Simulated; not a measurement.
Run report: InAg₃, single-point calculation

- system: InAg₃ (Pm-3m, 4 atoms in the cell)
- method: DFT r2SCAN, scalar-relativistic, plane waves, PAW, no spin polarisation

The structure derives from an entry of the Crystallography Open Database. It belongs to a series of runs on one base structure; here: states of the whole zone by energy, transport at constant relaxation time. Figures and captions count atoms from 1; the log counts them from 0 in places.

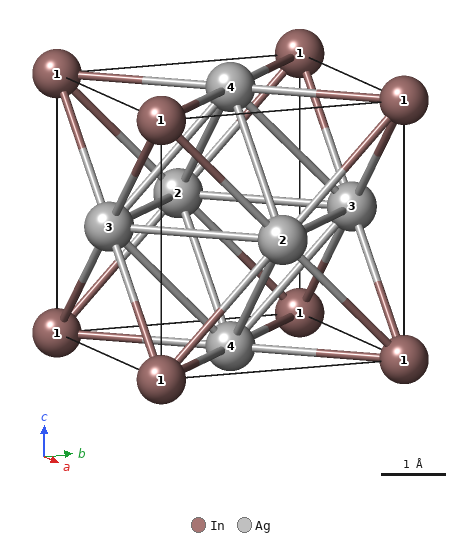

Fig. 1: The structure (ball-and-stick view of the cell of the calculation, seen slightly off an axis; atoms are numbered from 1 in the order of the input). An atom can appear more than once, as a periodic image. Near neighbours in the periodic cell (some may lie outside the picture): In has 12 Ag at 2.93 Å; Ag has 8 Ag at 2.93 Å and 4 In at 2.93 Å.

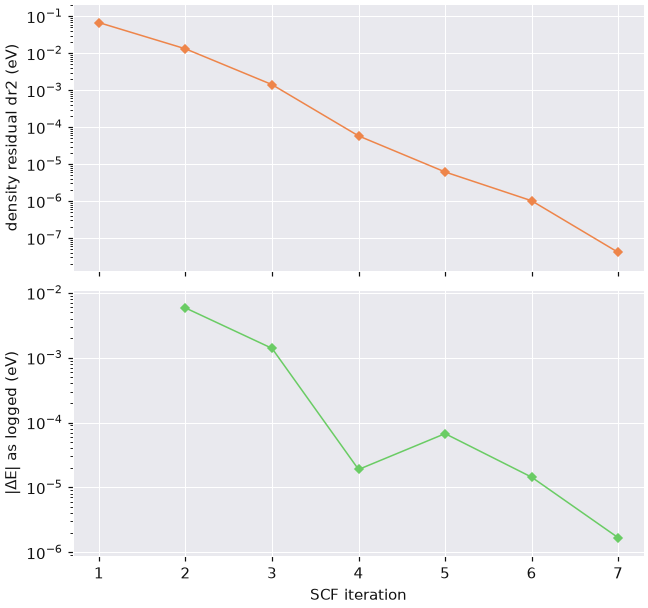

Fig. 2: Convergence of the self-consistent field: density residual dr2 and size of the energy change against the SCF iteration. The residual falls at every step.

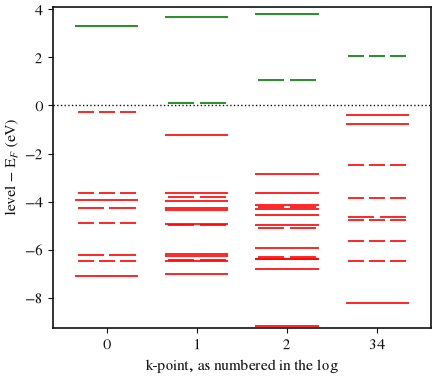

Fig. 3: Kohn–Sham levels near the Fermi level (dotted) at the few k-points that the log prints; levels within 0.02 eV of each other stand side by side. The system is metallic on the full mesh.

The input and output of the run follow.

### Input
```yaml
crystal:
  lattice:
    - [4.1439996509, 0.0, 0.0]
    - [0.0, 4.1439996509, 0.0]
    - [0.0, 0.0, 4.1439996509]
  atoms:
    - { symbol: In, position: [0.0, 0.0, 0.0] }
    - { symbol: Ag, position: [0.0, 0.5, 0.5] }
    - { symbol: Ag, position: [0.5, 0.0, 0.5] }
    - { symbol: Ag, position: [0.5, 0.5, 0.0] }
basis:
  ecutwfc: 500
  ecutrho_ratio: 4
kpoints:
  mp_grid: { grid: [8, 8, 8] }
hamiltonian:
  xc: r2scan
scf:
  occupations: { method: gaussian, width: 0.05 }
output:
  forces: true
  stress: true
  eigenvalues: true
  states_by_energy: { minimum_broadening: 0.05 }
```

Command:
```bash
dft run input.yaml --threads 4 --pin off --max-ram 9216MiB --backend cpu --events-out ev --progress --plain --runs-dir out
```

### The program's output
```
Engine: dft, aarch64-unknown-linux-gnu
Pseudopotentials: kind: paw
Pseudopotential: In, paw, valence charge 13, recommended cutoff 500 eV (meta_gga), In.paw
Pseudopotential: Ag, paw, valence charge 19, recommended cutoff 500 eV (meta_gga), Ag.paw
Functional definition: r2SCAN
  parameter k0 = 0.174
  parameter k1 = 0.065
  parameter a1 = 4.9479
  exchange = r2scan_x(k0 = k0, k1 = k1, a1 = a1)
  correlation = r2scan_c
Crystal: 4 atoms, lattice volume = 71.164 Å³
Basis set: ecut = 500 eV, 1839 PW (Γ), exchange–correlation on 128×128×128 points (64 copies of the dense FFT grid, shifted against one another)
Bands: 42, of which v1, the nominal top of the filled ones, is band 35 counted from 1 (34 counted from 0)
Symmetry: 48 space group operations
Space group: Pm-3m (ITA 221), of the structure as read, at distance tolerance 4.1e-5 Å
k-points: 35 of 512
Non-local potential: In, projectors of the file, l = 0: 2, l = 1: 2, l = 2: 2, l = 3: 2
Non-local potential: Ag, projectors of the file, l = 0: 3, l = 1: 2, l = 2: 2, l = 3: 1
PAW form: soft (Blöchl's): semilocal exchange-correlation on the pseudo side does not see the compensation charge
PAW frozen core: In, regenerated for the run's functional (the file was generated under x = pbe(κ = 0.804, μ = 0.2195149727645171), c = pbe(β = 0.06672455060314922))
PAW frozen core: Ag, regenerated for the run's functional (the file was generated under x = pbe(κ = 0.804, μ = 0.2195149727645171), c = pbe(β = 0.06672455060314922))
PAW one-centre angular grid: In, 590 points (default); XC on 289 of its mesh's 2783 points in the sphere
PAW one-centre angular grid: Ag, 590 points (default); XC on 160 Gauss nodes
Initial density: superposition of atomic densities (neutral atoms: chi_scale 0, normalization atom), corrected by the library's trained network
Initial wavefunctions: pseudopotential atomic-orbital guess
Functional: x = r2scan, c = r2scan; τ floored in thin density (d = 2e-4 eV/Å³)
SCF iter   1: F=—  HF=-28423.794163 eV  |F-HF|=—  |Δ(HF+E_count)|=         —  Δρ=1.00e-2  dr2=6.77e-2  dr2_τ=6.28e-3  ethr=1.77e-3  ⟨swp⟩=6.5  Hψ=5250  notcnv=0  defer=4
preconditioner: auto → Kerker (q_TF=auto, 2.721 Å⁻¹)  [metal: Δε(μ)=0.036 eV  Ē_g=13.024 eV  σ=0.050 eV  W_gap=0.39  n_scr=26 (ndim 8)  ℏωp=29.9 eV  f_vac=0.000  D(μ)=1.83/eV (n_scr^D=18)]
SCF iter   2: F=—  HF=-28423.788332 eV  |F-HF|=—  |Δ(HF+E_count)|=   5.83e-3  Δρ=4.91e-3  dr2=1.32e-2  dr2_τ=1.30e-3  ethr=9.67e-5  ⟨swp⟩=2.5  Hψ=2422  notcnv=0  defer=75
preconditioner: auto → Resta (q_TF=auto, 2.721 Å⁻¹)  ε∞=6.3  [insulator: Δε(μ)=0.054 eV  Ē_g=12.977 eV  σ=0.050 eV  W_gap=0.55  n_scr=26 (ndim 8)  ℏωp=29.9 eV  f_vac=0.000  D(μ)=1.59/eV (n_scr^D=6)  ε∞_Penn≈6.3]
SCF iter   3: F=—  HF=-28423.786937 eV  |F-HF|=—  |Δ(HF+E_count)|=   1.39e-3  Δρ=1.43e-3  dr2=1.42e-3  dr2_τ=5.70e-5  ethr=1.89e-5  ⟨swp⟩=2.7  Hψ=2156  notcnv=0  defer=75
SCF iter   4: F=—  HF=-28423.786956 eV  |F-HF|=—  |Δ(HF+E_count)|=   1.89e-5  Δρ=3.78e-4  dr2=5.81e-5  dr2_τ=5.61e-6  ethr=2.03e-6  ⟨swp⟩=2.0  Hψ=1996  notcnv=0  defer=75
SCF iter   5: F=—  HF=-28423.787023 eV  |F-HF|=—  |Δ(HF+E_count)|=   6.74e-5  Δρ=1.00e-4  dr2=6.14e-6  dr2_τ=1.42e-7  ethr=8.29e-8  ⟨swp⟩=2.1  Hψ=2090  notcnv=0  defer=75
SCF iter   6: F=—  HF=-28423.787038 eV  |F-HF|=—  |Δ(HF+E_count)|=   1.44e-5  Δρ=3.88e-5  dr2=1.02e-6  dr2_τ=3.09e-8  ethr=8.76e-9  ⟨swp⟩=2.0  Hψ=2183  notcnv=0  defer=75
SCF iter   7: F=-28423.787039 eV  HF=-28423.787039 eV  |F-HF|=1.10e-8  |Δ(HF+E_count)|=   1.68e-6  Δρ=7.92e-6  dr2=4.10e-8  dr2_τ=2.98e-9  ethr=1.43e-10  ⟨swp⟩=8.1  Hψ=7158  notcnv=0
SCF 1 converged in 7 iterations: F = -28423.787039 eV  dr2 = 4.10e-8
  greatest PAW one-centre occupation: 1.000 electrons in one spin orbital (limit 2), on the Ag atom at site 3 (counted from 0), in its partial waves of l = 1
NSCF: frozen V_eff on 8 k-points
SCF converged after 7 iterations
Free energy (F): -28423.787039 eV
Harris-Foulkes:  -28423.787039 eV  (|F-HF|=1.10e-8)
Internal energy: -28423.785015 eV  (E = F + TS)
E sigma→0 (E₀):  -28423.786027 eV
Entropy (-TS):   -0.002024 eV (-0.506 meV/atom)
Fermi energy:    16.767052 eV
--- Per-component energies (eV) ---
  E_band       = -774.074260
  E_kinetic    = 1827.990689
  E_local      = -7832.633294  (includes V_loc(G=0)·N_el)
  E_nonlocal   = 609.941692
  E_hartree    = 3523.155076
  E_xc         = -737.641168
  E_vxc        = -898.046078  (∫ρ·V_xc dr)
  E_paw        = -15950.182244  (= ΣΔE_a)
  E_vpaw       = -1592.278967  (= ΣTr[D̂ρ^β])
  E_aug_tail   = 0.000147  (compensation charges beyond the density's cutoff)
  E_vtau       = 64.621272  (kinetic-family band-sum trace: ∫τ·v_τ [+ j·A + Jᵃ·Aᵃ] dr)
  E_ewald      = -9863.853526
  E_core_change = -0.562386  (= ΣΔE_core)
  E_smearing   = -0.002024  (= −TS)
  E_closure    = -0.000000  (closes the sum)
  Σ components = -28423.787039   (vs F -28423.787039, Δ=0.00e0)
--- Forces (eV/Å), atoms counted from 1 ---
  atom   1  In    -0.00000000     0.00000000     0.00000000
  atom   2  Ag     0.00000000    -0.00000000    -0.00000000
  atom   3  Ag     0.00000000    -0.00000000    -0.00000000
  atom   4  Ag     0.00000000     0.00000000     0.00000000
  max |Σ_I F_I| component: 9.97e-29 eV/Å
--- Stress (GPa, compression-positive) ---
        2.942159       0.000000       0.000000
        0.000000       2.942159       0.000000
       -0.000000       0.000000       2.942159
  P = ⅓ Tr σ = 2.9422 GPa (29.422 kbar)
--- Band table (eV; the first three rows and the last of 35) ---
  k-point 0: bands = ["-78.3890", "-78.3745", "-78.3745", "-41.0454", "-41.0454", "-41.0454", "-41.0093", "-41.0093", "-41.0093", "-40.9189", "-40.9189", "-40.9189", "1.2360", "1.2360", "1.2730", "1.2730", "1.2730", "6.9652", "9.6600", "10.2865", "10.2865", "10.2865", "10.5201", "10.5201", "11.8778", "11.8778", "11.8778", "12.4935", "12.4935", "12.8362", "13.1421", "13.1421", "13.1421", "16.4992", "16.4992", "16.4992", "20.0896", "21.7398", "21.7398", "25.3502", "25.3502", "25.3502"]
  k-point 1: bands = ["-78.3885", "-78.3749", "-78.3744", "-41.0436", "-41.0436", "-41.0428", "-41.0098", "-41.0098", "-41.0094", "-40.9218", "-40.9202", "-40.9202", "1.2399", "1.2484", "1.2741", "1.2761", "1.2761", "7.1199", "9.7427", "10.3064", "10.3327", "10.3327", "10.4926", "10.5978", "11.8067", "11.8067", "11.8476", "12.4132", "12.4903", "12.7720", "12.9465", "12.9465", "13.1423", "15.5215", "16.8866", "16.8866", "20.4395", "21.7872", "22.6129", "24.9687", "25.0750", "25.0750"]
  k-point 2: bands = ["-78.3872", "-78.3763", "-78.3744", "-41.0388", "-41.0388", "-41.0357", "-41.0115", "-41.0115", "-41.0096", "-40.9294", "-40.9234", "-40.9234", "1.2492", "1.2768", "1.2786", "1.2837", "1.2837", "7.5707", "9.9674", "10.3577", "10.3835", "10.4592", "10.4592", "10.8139", "11.6459", "11.6459", "11.7715", "12.1960", "12.4617", "12.5381", "12.5381", "12.6093", "13.1426", "13.9169", "17.8469", "17.8469", "20.5612", "21.9445", "23.9069", "23.9069", "23.9373", "24.7265"]
  k-point 34: bands = ["-78.3793", "-78.3793", "-78.3793", "-41.0577", "-41.0577", "-41.0577", "-41.0233", "-40.9754", "-40.9754", "-40.9754", "-40.9016", "-40.9016", "1.2393", "1.2393", "1.2393", "1.3562", "1.3562", "8.5395", "10.2985", "10.2985", "10.2985", "11.1308", "11.1308", "11.1308", "11.9879", "11.9879", "11.9879", "12.1115", "12.1115", "12.9147", "12.9147", "12.9147", "14.3072", "14.3072", "14.3072", "16.0135", "16.3554", "18.8172", "18.8172", "18.8172", "30.7529", "30.7529"]
```

### Summary

| quantity | value |
| --- | --- |
| outcome | converged |
| space group (tolerance 0.01 Å) | Pm-3m (221) |
| electrons treated | 70 |
| free energy | −28423.7870 eV |
| Fermi energy | 16.767 eV |
| gap on the k-point mesh | none (metallic) |
| pressure | 2.94 GPa |
| largest force (length of the vector) | under 0.001 eV/Å |
| hardware | 4 threads of Arm Neoverse V2, 112 GiB of memory available, shared host |
| wall time | 76 s (CPU time 4.9 min) |
| peak memory | 1.1 GiB |
